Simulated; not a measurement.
# BeH2 (Ibam): Be_H (site 1), q = 0

How does the lattice of BeH2 (Ibam) respond to Be_H (site 1) at charge 0, and which states lie at the filling edge? The model is a cell of 72 host atoms with 1 H taken out and 1 Be put in.

Method: plane-wave PAW DFT, PBEsol; relaxation and single points of a defect supercell.

## 1. The structure

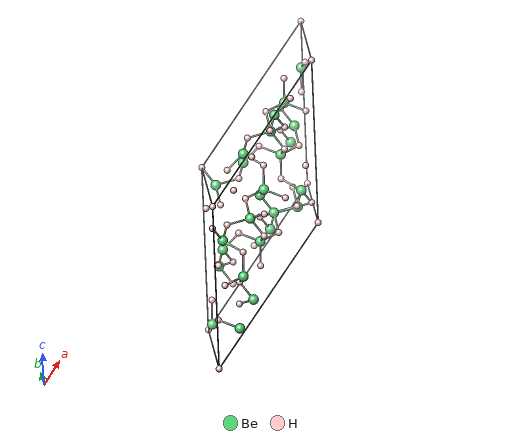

The cell as given, slightly off an axis (beryllium green, hydrogen pink). Bonds to atoms that aren't drawn are left out. Some periodic images of atoms are drawn too.

The cell holds 72 atoms: 25 Be and 47 H. Its edges and angles: a = 11.555 Å, b = 8.530 Å, c = 9.625 Å, α = 78.8°, β = 46.4°, γ = 54.8°. It derives from BeH2 (space group Ibam). Nearest the centre at fractional (0.751, 0.403, 0.338): Be64 at 0.00 Å, Be12 at 1.43 Å, Be4 at 1.44 Å, H32 at 2.13 Å, H39 at 2.32 Å, H52 at 2.33 Å, H48 at 2.38 Å, H69 at 2.41 Å.

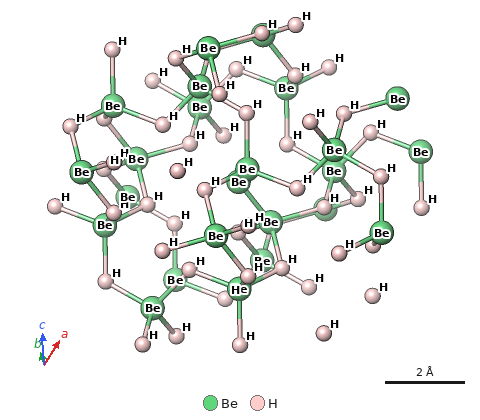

The atoms within 5 Å of the centre. Bonds to atoms that aren't drawn are left out.

Known beforehand: the electronic dielectric constant, (3.63, 3.74, 3.59), and the static one, (4.37, 5.16, 5.26), from a response run on this crystal (DFPT, PBEsol) at that run's own cell.

The cell's shortest repeat is 8.0 Å.

The total moment is held at 1 μB.

## 2. Geometry, PBEsol

Each atom starts 0.05 Å or so off its site in a random direction. Forces are taken at one point at (¼, ¼, ¼). The electron count is odd, so at least one spin is unpaired; this run locks the moment at 1 μB.

Contents of q0_M1.relax/input.yaml:

```yaml
crystal:
  lattice:
    - [0.0, 8.75735955, 7.53777216]
    - [3.99332615, 0.0, 7.53777216]
    - [3.99332615, 8.75735955, 0.0]
  atoms:
    - { symbol: Be, position: [0.125, 0.625, 0.375] }
    - { symbol: Be, position: [0.375, 0.875, 0.625] }
    - { symbol: Be, position: [0.625, 0.125, 0.875] }
    - { symbol: Be, position: [0.875, 0.375, 0.125] }
    - { symbol: Be, position: [0.125, 0.625, 0.875] }
    - { symbol: Be, position: [0.375, 0.875, 0.125] }
    - { symbol: Be, position: [0.625, 0.125, 0.375] }
    - { symbol: Be, position: [0.875, 0.375, 0.625] }
    - { symbol: Be, position: [0.02468412, 0.47531588, 0.64340939] }
    - { symbol: Be, position: [0.27468412, 0.72531588, 0.89340939] }
    - { symbol: Be, position: [0.52468412, 0.97531588, 0.14340939] }
    - { symbol: Be, position: [0.77468412, 0.22531588, 0.39340939] }
    - { symbol: Be, position: [0.14340939, 0.35659061, 0.02468412] }
    - { symbol: Be, position: [0.39340939, 0.60659061, 0.27468412] }
    - { symbol: Be, position: [0.64340939, 0.85659061, 0.52468412] }
    - { symbol: Be, position: [0.89340939, 0.10659061, 0.77468412] }
    - { symbol: Be, position: [0.10659061, 0.89340939, 0.22531588] }
    - { symbol: Be, position: [0.35659061, 0.14340939, 0.47531588] }
    - { symbol: Be, position: [0.60659061, 0.39340939, 0.72531588] }
    - { symbol: Be, position: [0.85659061, 0.64340939, 0.97531588] }
    - { symbol: Be, position: [0.22531588, 0.77468412, 0.60659061] }
    - { symbol: Be, position: [0.47531588, 0.02468412, 0.85659061] }
    - { symbol: Be, position: [0.72531588, 0.27468412, 0.10659061] }
    - { symbol: Be, position: [0.97531588, 0.52468412, 0.35659061] }
    - { symbol: H, position: [0.16190418, 0.99209117, 0.24854513] }
    - { symbol: H, position: [0.41190418, 0.24209117, 0.49854513] }
    - { symbol: H, position: [0.66190418, 0.49209117, 0.74854513] }
    - { symbol: H, position: [0.91190418, 0.74209117, 0.99854513] }
    - { symbol: H, position: [0.00790883, 0.83809582, 0.40254049] }
    - { symbol: H, position: [0.25790883, 0.08809582, 0.65254049] }
    - { symbol: H, position: [0.50790883, 0.33809582, 0.90254049] }
    - { symbol: H, position: [0.75790883, 0.58809582, 0.15254049] }
    - { symbol: H, position: [0.24854513, 0.59745951, 0.66190418] }
    - { symbol: H, position: [0.49854513, 0.84745951, 0.91190418] }
    - { symbol: H, position: [0.74854513, 0.09745951, 0.16190418] }
    - { symbol: H, position: [0.99854513, 0.34745951, 0.41190418] }
    - { symbol: H, position: [0.09745951, 0.74854513, 0.99209117] }
    - { symbol: H, position: [0.34745951, 0.99854513, 0.24209117] }
    - { symbol: H, position: [0.59745951, 0.24854513, 0.49209117] }
    - { symbol: H, position: [0.84745951, 0.49854513, 0.74209117] }
    - { symbol: H, position: [0.21958051, 0.78041949, 0.46069034] }
    - { symbol: H, position: [0.46958051, 0.03041949, 0.71069034] }
    - { symbol: H, position: [0.71958051, 0.28041949, 0.96069034] }
    - { symbol: H, position: [0.96958051, 0.53041949, 0.21069034] }
    - { symbol: H, position: [0.21069034, 0.28930966, 0.46958051] }
    - { symbol: H, position: [0.46069034, 0.53930966, 0.71958051] }
    - { symbol: H, position: [0.71069034, 0.78930966, 0.96958051] }
    - { symbol: H, position: [0.96069034, 0.03930966, 0.21958051] }
    - { symbol: H, position: [0.03041949, 0.46958051, 0.78930966] }
    - { symbol: H, position: [0.28041949, 0.71958051, 0.03930966] }
    - { symbol: H, position: [0.53041949, 0.96958051, 0.28930966] }
    - { symbol: H, position: [0.78041949, 0.21958051, 0.53930966] }
    - { symbol: H, position: [0.03930966, 0.96069034, 0.78041949] }
    - { symbol: H, position: [0.28930966, 0.21069034, 0.03041949] }
    - { symbol: H, position: [0.53930966, 0.46069034, 0.28041949] }
    - { symbol: H, position: [0.78930966, 0.71069034, 0.53041949] }
    - { symbol: H, position: [0.15254049, 0.50145487, 0.25790883] }
    - { symbol: H, position: [0.40254049, 0.75145487, 0.50790883] }
    - { symbol: H, position: [0.65254049, 0.00145487, 0.75790883] }
    - { symbol: H, position: [0.90254049, 0.25145487, 0.00790883] }
    - { symbol: H, position: [0.00145487, 0.65254049, 0.58809582] }
    - { symbol: H, position: [0.25145487, 0.90254049, 0.83809582] }
    - { symbol: H, position: [0.50145487, 0.15254049, 0.08809582] }
    - { symbol: Be, position: [0.75145487, 0.40254049, 0.33809582] }
    - { symbol: H, position: [0.24209117, 0.41190418, 0.84745951] }
    - { symbol: H, position: [0.49209117, 0.66190418, 0.09745951] }
    - { symbol: H, position: [0.74209117, 0.91190418, 0.34745951] }
    - { symbol: H, position: [0.99209117, 0.16190418, 0.59745951] }
    - { symbol: H, position: [0.08809582, 0.25790883, 0.00145487] }
    - { symbol: H, position: [0.33809582, 0.50790883, 0.25145487] }
    - { symbol: H, position: [0.58809582, 0.75790883, 0.50145487] }
    - { symbol: H, position: [0.83809582, 0.00790883, 0.75145487] }
  host:
    repeats: [1, 1, 1]
    atoms:
      - { symbol: Be, position: [0.125, 0.625, 0.375] }
      - { symbol: Be, position: [0.375, 0.875, 0.625] }
      # ... 70 more atoms of the perfect host
basis:
  ecutwfc: 420
  xc_grid: 2
hamiltonian:
  xc: pbesol
kpoints:
  mp_grid: { grid: [1, 1, 1], shift: [0.25, 0.25, 0.25] }
magnetization:
  spin_polarized: true
  initial_magnetization: 1
  spin_locking: { lock_magnetization: hard }
scf:
  occupations: { method: fixed }
  max_iter: 80
output:
  forces: true
  charged_corrections:
    epsilon: [3.63, 3.74, 3.59]
    static_epsilon: [4.37, 5.16, 5.26]
    defect_position: [0.751455, 0.40254, 0.338096]
relax:
  f_tol: 0.02
  max_steps: 80
  random_displacement: { amplitude: 0.05, seed: 3210 }
checkpoint:
  write: "../q0_M1.relax.run"
  compress: false
  write_wavefunctions: true
  write_every: 100000
```

Run with:

```bash
> dft run input.yaml --threads 4 --pin off --max-ram 7536MiB --backend cpu --events-out ev --progress --plain --runs-dir out
```

Numbers of over 12 decimals in the logs are rounded to 6 here.

The log of the run:

```text
[... repeated set-up lines and file paths are left out, and long positions are rounded to six places ...]
Engine: dft, aarch64-unknown-linux-gnu
Pseudopotentials: kind: paw
Pseudopotential: Be, paw, valence charge 2, recommended cutoff 420 eV (normal), Be.paw
Pseudopotential: H, paw, valence charge 1, recommended cutoff 420 eV (normal), H.paw
Functional definition: PBEsol
  exchange = pbesol_x
  correlation = pbesol_c
Crystal: 72 atoms, lattice volume = 527.207 Å³
Basis set: ecut = 420 eV, 10305 PW (Γ), exchange–correlation on 160×120×144 points (8 copies of the dense FFT grid, shifted against one another)
Bands: 121, of which v1, the nominal top of the filled ones, is band 49 counted from 1 (48 counted from 0)
Symmetry: 1 space group operations
k-points: 1
Non-local potential: Be, projectors of the file, l = 0: 2, l = 1: 2, l = 2: 1
Non-local potential: H, projectors of the file, l = 0: 2, l = 1: 1
PAW form: soft (Blöchl's): semilocal exchange-correlation on the pseudo side does not see the compensation charge
PAW frozen core: Be, regenerated for the run's functional, and the local potential with it (the file was generated under x = pbe(κ = 0.804, μ = 0.219515), c = pbe(β = 0.066725))
PAW one-centre angular grid: Be, 110 points (default); XC on 64 Gauss nodes
PAW one-centre angular grid: H, 110 points (default); XC on 64 Gauss nodes
Initial density: superposition of atomic densities (chi_scale 0.1, normalization cell, long waves kept (reshape's long-wave potential 0.06 eV rms))
Starting moments: Σ|m| = 1 μB on 72 of 72 sites
Initial wavefunctions: pseudopotential atomic-orbital guess
Functional: x = pbesol(κ = 0.804, μ = 0.123457), c = pbesol(β = 0.046)
SCF iter   1: F=—  HF=-2999.816259 eV  |F-HF|=—  |Δ(HF+E_count)|=         —  Δρ=4.47e-2 (↑4.47e-2 ↓4.32e-2)  dr2=3.80e1  dr2_m=1.87e-1  M=1.000 μB ∫|m|=1.021 μB  β_m=0.30  ethr=3.10e-3  ⟨swp⟩=6.0  Hψ=965  notcnv=0  defer=140
preconditioner: auto → Resta (q_TF=auto, 2.058 Å⁻¹)  ε∞=2.6  [insulator: Δε(μ)=1.931 eV  Ē_g=12.473 eV  n_scr=78 (ndim 8)  ℏωp=15.9 eV  f_vac=0.000  ε∞_Penn≈2.6]
spin=Collinear: Resta preconditioning applied to the charge; magnetization (m = ρ↑ − ρ↓) channel mixes plain (no charge-response kernel on spin).
SCF iter   2: F=—  HF=-2993.027486 eV  |F-HF|=—  |Δ(HF+E_count)|=    6.79e0  Δρ=3.08e-2 (↑3.08e-2 ↓3.01e-2)  dr2=1.84e1  dr2_m=9.67e-2  M=1.000 μB ∫|m|=1.024 μB  β_m=0.64  ethr=3.10e-3  ⟨swp⟩=3.0  Hψ=358  notcnv=0  defer=140
SCF iter   3: F=—  HF=-2986.818895 eV  |F-HF|=—  |Δ(HF+E_count)|=    6.21e0  Δρ=2.21e-3 (↑2.21e-3 ↓2.03e-3)  dr2=9.67e-2  dr2_m=6.13e-4  M=1.000 μB ∫|m|=1.091 μB  β_m=0.70  ethr=3.10e-3  ⟨swp⟩=3.0  Hψ=291  notcnv=0  defer=141
SCF iter   4: F=—  HF=-2986.853168 eV  |F-HF|=—  |Δ(HF+E_count)|=   3.43e-2  Δρ=8.06e-4 (↑8.06e-4 ↓7.62e-4)  dr2=1.10e-2  dr2_m=1.02e-4  M=1.000 μB ∫|m|=1.102 μB  β_m=0.84  ethr=9.97e-5  ⟨swp⟩=3.0  Hψ=359  notcnv=0  defer=141
SCF iter   5: F=—  HF=-2986.865067 eV  |F-HF|=—  |Δ(HF+E_count)|=   1.19e-2  Δρ=1.51e-4 (↑1.51e-4 ↓1.35e-4)  dr2=5.98e-4  dr2_m=6.62e-6  M=1.000 μB ∫|m|=1.109 μB  β_m=0.84  ethr=1.14e-5  ⟨swp⟩=2.0  Hψ=211  notcnv=0  defer=141
SCF iter   6: F=—  HF=-2986.865560 eV  |F-HF|=—  |Δ(HF+E_count)|=   4.93e-4  Δρ=3.94e-5 (↑3.29e-5 ↓3.94e-5)  dr2=2.81e-5  dr2_m=9.58e-7  M=1.000 μB ∫|m|=1.111 μB  β_m=0.90  ethr=6.17e-7  ⟨swp⟩=2.0  Hψ=275  notcnv=0  defer=141
SCF iter   7: F=—  HF=-2986.865601 eV  |F-HF|=—  |Δ(HF+E_count)|=   4.04e-5  Δρ=9.52e-6 (↑9.52e-6 ↓9.15e-6)  dr2=2.58e-6  dr2_m=8.99e-8  M=1.000 μB ∫|m|=1.111 μB  β_m=0.88  ethr=1.03e-8  ⟨swp⟩=3.5  Hψ=446  notcnv=0
SCF iter   8: F=-2986.865602 eV  HF=-2986.865602 eV  |F-HF|=7.57e-8  |Δ(HF+E_count)|=   1.17e-6  Δρ=2.95e-6 (↑2.70e-6 ↓2.95e-6)  dr2=1.37e-7  dr2_m=1.81e-8  M=1.000 μB ∫|m|=1.111 μB  ethr=2.66e-9  ⟨swp⟩=3.0  Hψ=350  notcnv=0
SCF 1 converged in 8 iterations: F = -2986.865602 eV  dr2 = 1.37e-7
  greatest PAW one-centre occupation: 0.728 electrons in one spin orbital (limit 2), on the Be atom at site 63 (counted from 0), in its partial waves of l = 1
relax step   1: F+E_penalty+E_count = -2986.86560200 eV  Δ(F+E_penalty+E_count) = +0.000e0 eV  max|allowed force component| = 1.174e1 eV/Å  Δτ_max = 0.0000 Å  (8 SCF iters, dr2 threshold 1.00e-5 eV, accepted)
[...]
relax step   2: F+E_penalty+E_count = -2990.54570940 eV  Δ(F+E_penalty+E_count) = -3.680e0 eV  max|allowed force component| = 6.174e0 eV/Å  Δτ_max = 0.1925 Å  (6 SCF iters, dr2 threshold 1.00e-4 eV, accepted)
relax step   3: F+E_penalty+E_count = -2991.98685607 eV  Δ(F+E_penalty+E_count) = -1.441e0 eV  max|allowed force component| = 3.007e0 eV/Å  Δτ_max = 0.1944 Å  (6 SCF iters, dr2 threshold 1.00e-4 eV, accepted)
relax step   4: F+E_penalty+E_count = -2992.55068160 eV  Δ(F+E_penalty+E_count) = -5.638e-1 eV  max|allowed force component| = 1.378e0 eV/Å  Δτ_max = 0.1948 Å  (7 SCF iters, dr2 threshold 1.00e-4 eV, accepted)
relax step   5: F+E_penalty+E_count = -2992.90345354 eV  Δ(F+E_penalty+E_count) = -3.528e-1 eV  max|allowed force component| = 8.248e-1 eV/Å  Δτ_max = 0.2000 Å  (6 SCF iters, dr2 threshold 1.00e-4 eV, accepted)
[...]
relax step  22: F+E_penalty+E_count = -2993.22235006 eV  Δ(F+E_penalty+E_count) = -1.502e-2 eV  max|allowed force component| = 2.009e-1 eV/Å  Δτ_max = 0.1349 Å  (6 SCF iters, dr2 threshold 6.13e-5 eV, accepted)
relax step  23: F+E_penalty+E_count = -2993.24790422 eV  Δ(F+E_penalty+E_count) = -2.555e-2 eV  max|allowed force component| = 2.368e-1 eV/Å  Δτ_max = 0.1953 Å  (6 SCF iters, dr2 threshold 2.66e-5 eV, accepted)
relax step  24: F+E_penalty+E_count = -2993.30872483 eV  Δ(F+E_penalty+E_count) = -6.082e-2 eV  max|allowed force component| = 1.933e-1 eV/Å  Δτ_max = 0.1761 Å  (6 SCF iters, dr2 threshold 3.69e-5 eV, accepted)
relax step  25: F+E_penalty+E_count = -2993.33003003 eV  Δ(F+E_penalty+E_count) = -2.131e-2 eV  max|allowed force component| = 4.154e-1 eV/Å  Δτ_max = 0.1392 Å  (6 SCF iters, dr2 threshold 2.49e-5 eV, accepted)
relax step  26: F+E_penalty+E_count = -2993.36678405 eV  Δ(F+E_penalty+E_count) = -3.675e-2 eV  max|allowed force component| = 1.927e-1 eV/Å  Δτ_max = 0.1793 Å  (5 SCF iters, dr2 threshold 1.00e-4 eV, accepted)
relax step  27: F+E_penalty+E_count = -2993.38794581 eV  Δ(F+E_penalty+E_count) = -2.116e-2 eV  max|allowed force component| = 1.361e-1 eV/Å  Δτ_max = 0.1148 Å  (6 SCF iters, dr2 threshold 7.99e-6 eV, accepted)
relax step  28: F+E_penalty+E_count = -2993.38028367 eV  Δ(F+E_penalty+E_count) = +7.662e-3 eV  max|allowed force component| = 2.092e-1 eV/Å  Δτ_max = 0.1496 Å  (7 SCF iters, dr2 threshold 3.99e-6 eV, rejected (line search))
relax step  29: F+E_penalty+E_count = -2993.40131144 eV  Δ(F+E_penalty+E_count) = -1.337e-2 eV  max|allowed force component| = 3.194e-2 eV/Å  Δτ_max = 0.0721 Å  (8 SCF iters, accepted)
[...]
relax step  30: F+E_penalty+E_count = -2993.40244361 eV  Δ(F+E_penalty+E_count) = -1.132e-3 eV  max|allowed force component| = 1.300e-2 eV/Å  Δτ_max = 0.0248 Å  (6 SCF iters, accepted)
NSCF: frozen V_eff on 1 k-points
the band table was solved once a step of the walk had ended and its energy, with any forces and stress, was formed, with the checks that follow a solve (1570 applications of the Hamiltonian). They found nothing against the state; [...]
SCF converged after 6 iterations
Stability checked in part: among states of this total moment the steps that led to this state did not find it unstable. No probe was made; neither looks for a lower state of another moment (fixed_total_moment; see scf.lower_state_search)
Magnetization: 1.0000 μB (49.0000 up, 48.0000 down)
Absolute magnetization: 1.1000 μB (∫|ρ↑−ρ↓|, with the PAW one-centre terms)
Spin contamination: 0.0026 ħ² per cell (⟨S²⟩ above its minimum at these occupations)
Per-site moments (μB) at R_I (Å): [(0.000386262, 0.589076), (0.038026, 0.578920), (0.00150246, 0.591189), [... 69 left out ...]
Free energy (F): -2993.402444 eV
Harris-Foulkes:  -2993.402444 eV  (|F-HF|=6.38e-10)
Internal energy: -2993.402444 eV  (E = F + TS)
E sigma→0 (E₀):  -2993.402444 eV
Fermi energy:    2.331658 (↑ 2.331658, ↓ 0.487525) eV
--- Per-component energies (eV) ---
  E_band       = -315.636445
  E_kinetic    = 1138.230145
  E_local      = -978.883867  (includes V_loc(G=0)·N_el)
  E_nonlocal   = 187.448379
  E_hartree    = 222.398638
  E_xc         = -891.565474
  E_vxc        = -1042.503466  (∫ρ·V_xc dr)
  E_paw        = -1454.746168  (= ΣΔE_a)
  E_vpaw       = -64.664727  (= ΣTr[D̂ρ^β])
  E_aug_tail   = -0.060161  (compensation charges beyond the density's cutoff)
  E_ewald      = -1216.462220
  E_core_change = 0.238283  (= ΣΔE_core)
  E_smearing   = -0.000000  (= −TS)
  E_closure    = -0.000000  (closes the sum)
  Σ components = -2993.402444   (vs F -2993.402444, Δ=0.00e0)
--- Forces (eV/Å), atoms counted from 1 ---
  atom   1  Be     0.00255255    -0.00055461    -0.00166814
  atom   2  Be     0.00309230    -0.01300129    -0.00471854
  [... 1 atom left out ...]
  atom   4  Be     0.00239818     0.00361875     0.00547751
  [... 7 atoms left out ...]
  atom  12  Be    -0.00136723     0.00340351    -0.00347182
  [... 19 atoms left out ...]
  atom  32  H      0.00224503     0.00428288     0.00303386
  [... 6 atoms left out ...]
  atom  39  H     -0.00183687    -0.00108656     0.00013551
  [... 6 atoms left out ...]
  atom  46  H     -0.00603184    -0.00568386    -0.00026376
  [... 1 atom left out ...]
  atom  48  H      0.00435528     0.00099955     0.00044972
  [... 3 atoms left out ...]
  atom  52  H      0.00068836     0.00022033     0.00059031
  [... 7 atoms left out ...]
  atom  60  H      0.00016886    -0.00113041    -0.00173733
  [... 3 atoms left out ...]
  atom  64  Be     0.00212194    -0.01002419    -0.00315190
  [... 4 atoms left out ...]
  atom  69  H     -0.00045948    -0.00149498     0.00431290
  [... 3 atoms left out ...]
  max |Σ_I F_I| component: 7.43e-6 eV/Å
--- Band table (eV) ---
  k-point 0 ↑: bands = ["-7.9230", "-6.9236", "-6.5645", "-6.4917", [... 113 left out ...] "12.5174", "12.6311", "12.6765", "12.7762"]
  k-point 0 ↓: bands = ["-7.8582", "-6.8312", "-6.5335", "-6.4511", [... 113 left out ...] "12.5554", "12.6755", "12.7325", "12.8413"]
--- Relaxed structure (30 steps of the walk, 27 accepted, 0 SCFs on fresh bases) ---
  F+E_penalty+E_count = -2993.40244361 eV   max|allowed force component| = 1.300e-2 eV/Å
  atoms:
    - { symbol: Be, position: [0.117560, 0.633432, 0.372705] }
    - { symbol: Be, position: [0.370589, 0.889881, 0.654089] }
    [... 1 atom left out ...]
    - { symbol: Be, position: [0.870586, 0.369868, 0.133025] }
    [... 7 atoms left out ...]
    - { symbol: Be, position: [0.759696, 0.257118, 0.395361] }
    [... 19 atoms left out ...]
    - { symbol: H, position: [0.758888, 0.590385, 0.165593] }
    [... 6 atoms left out ...]
    - { symbol: H, position: [0.602687, 0.238444, 0.499846] }
    [... 6 atoms left out ...]
    - { symbol: H, position: [0.459864, 0.542555, 0.724367] }
    [... 1 atom left out ...]
    - { symbol: H, position: [0.958138, 0.070032, 0.218086] }
    [... 3 atoms left out ...]
    - { symbol: H, position: [0.783194, 0.231262, 0.530416] }
    [... 7 atoms left out ...]
    - { symbol: H, position: [0.888175, 0.285580, -0.000967] }
    [... 3 atoms left out ...]
    - { symbol: Be, position: [0.580908, 0.594894, 0.420329] }
    [... 4 atoms left out ...]
    - { symbol: H, position: [0.083952, 0.261790, 0.004120] }
    [... 3 atoms left out ...]
```

Run time: 2 min. Hardware: 4 threads of Arm Neoverse V2, shared host; peak memory 1.1 GiB.

(Continued in part 2 of 2.)

[Logs are printed without paths, hosts, clocks, repeated set-up lines and the standing remarks that a program may print on its own settings, such as how far it seeks lower states.]

[Hosts, paths, dates, database ids (printed as entryN), source tags and the programs' standing remarks are cut or masked in the printed files.]

[A defect's name tells the site on which it was built; relaxed atoms can leave that site.]

[For some hosts the program warned that the k-mesh of the response run may be too coarse for force constants and the static dielectric constant; such warnings are not shown here.]
